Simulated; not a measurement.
# H$_{2}$: geometry relaxation

The run: geometry relaxation of H$_{2}$. Method and program: RKS PBE0-D4/def2-TZVP.

Figures and captions count atoms from 1; the log counts them from 0 in places.

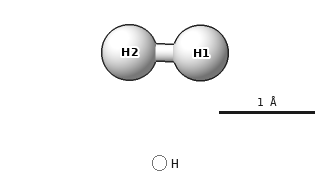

Fig. 1: The structure as given in the input (ball-and-stick view, seen on its broad side; atoms are numbered from 1 in the order of the input). Bond lengths as drawn: H–H 0.75 Å.

The input:
```yaml
crystal:
  periodic: [false, false, false]
  atoms:
    - {symbol: H, position_ang: [1.125871, 1.221957, -0.862900]}
    - {symbol: H, position_ang: [1.462753, 1.116704, -0.199417]}
basis:
  gaussian: {orbitals: def2-TZVP}
hamiltonian: {xc: pbe0, dispersion: d4}
relax: {f_tol: 0.005, max_steps: 200}
```

Hardware: 8 threads of Arm Neoverse V1, 23 GiB of memory available, shared host.

Run as:
```bash
dft run in.yaml --threads 8 --pin off --events-out ev --progress --plain --max-ram 19148MiB
```

What the program printed:
```
Functional definition: PBE0
  name "PBE0"
  cite "Adamo & Barone, J. Chem. Phys. 110, 6158 (1999) doi:10.1063/1.478522"
  cite "Perdew, Burke & Ernzerhof, Phys. Rev. Lett. 77, 3865 (1996) doi:10.1103/PhysRevLett.77.3865"
  parent pbe
  parameter a = 0.25
  parameter kappa = 0.804
  parameter beta = 0.06672455060314922
  exchange = (1 - a)*pbe_x(kappa = kappa, mu = beta*pi^2/3) + a*exact_x
  correlation = pbe_c(beta = beta)
88 factors; their error is unknown
mean field evaluation 1: about -31.7053 eV, gradient 5.0e0 eV
mean field evaluation 2: about -31.7883 eV, gradient 7.3e-1 eV
mean field evaluation 4: about -31.7881 eV, gradient 5.9e-2 eV
mean field evaluation 8: about -31.7881 eV, gradient 1.7e-5 eV
mean field -31.78813020 eV, -1.1681922381 hartree, gradient 1.7e-5 eV, S^2 0.000000; 0 other end points of the search recorded, 0 dependent functions left out
the calculation of the forces begins
reference -31.78814610 eV, -1.1681928224 hartree; 1, 1 occupied and 11, 11 virtual orbitals, 88 factors
relax step   1: F+E_penalty+E_count = -31.78973873 eV  Δ(F+E_penalty+E_count) = +0.000e0 eV  max|allowed force component| = 1.693e-1 eV/Å  Δτ_max = 0.0000 Å  (15 SCF iters, accepted)
these checks for a lower state are left out or cut short: starts, cluster_reference, orbital_swaps, neighbouring_geometries, increment
88 factors; their error is unknown
mean field evaluation 16: about -31.7887 eV, gradient 8.2e-6 eV
mean field -31.78865261 eV, -1.1682114364 hartree, gradient 8.2e-6 eV, S^2 0.000000; 0 other end points of the search recorded, 0 dependent functions left out
the calculation of the forces begins
reference -31.78866848 eV, -1.1682120194 hartree; 1, 1 occupied and 11, 11 virtual orbitals, 88 factors
relax step   2: F+E_penalty+E_count = -31.79025918 eV  Δ(F+E_penalty+E_count) = -5.205e-4 eV  max|allowed force component| = 2.591e-3 eV/Å  Δτ_max = 0.0027 Å  (18 SCF iters, accepted)
88 factors; their error is unknown
mean field -31.78865261 eV, -1.1682114364 hartree, gradient 8.1e-6 eV, S^2 0.000000; 1 other end points of the search recorded, 0 dependent functions left out
the calculation of the forces begins
reference -31.78866848 eV, -1.1682120194 hartree; 1, 1 occupied and 11, 11 virtual orbitals, 88 factors
Total energy: -31.79027504 eV, -1.1682710596 hartree
Atom 0 at     1.127063     1.221585    -0.860552 Å, force     0.001316    -0.000411     0.002591 eV/Å
Atom 1 at     1.461561     1.117076    -0.201765 Å, force    -0.001316     0.000411    -0.002591 eV/Å
Dipole moment:     0.000000    -0.000000     0.000000 e Å
```

Trajectory as extended XYZ (Å, eV, eV/Å), 2 frames, from step=1 to step=2:
```
2
Properties=species:S:1:pos:R:3:forces:R:3 step=1 energy=-31.78974
H     1.1259    1.2220   -0.8629    0.0859  -0.0268   0.1693
H     1.4628    1.1167   -0.1994   -0.0859   0.0268  -0.1693
2
Properties=species:S:1:pos:R:3:forces:R:3 step=2 energy=-31.79026
H     1.1271    1.2216   -0.8606    0.0013  -0.0004   0.0026
H     1.4616    1.1171   -0.2018   -0.0013   0.0004  -0.0026
```

Summary:

```csv
quantity,value
outcome,converged
total energy,−31.7903 eV
mean-field energy,−31.7887 eV
dispersion energy,−0.0016 eV
SCF solution under orbital rotations,stable
largest force (length of the vector) at the end,0.003 eV/Å
dipole moment,0.00 D
peak memory,0.47 GiB
```

Cost: the PBE0-D4/def2-TZVP relaxation behind this (2 atoms in its input) took 0.15 s (wall time) on 8 threads of Arm Neoverse V1. The machine was shared, and the program was a development build.
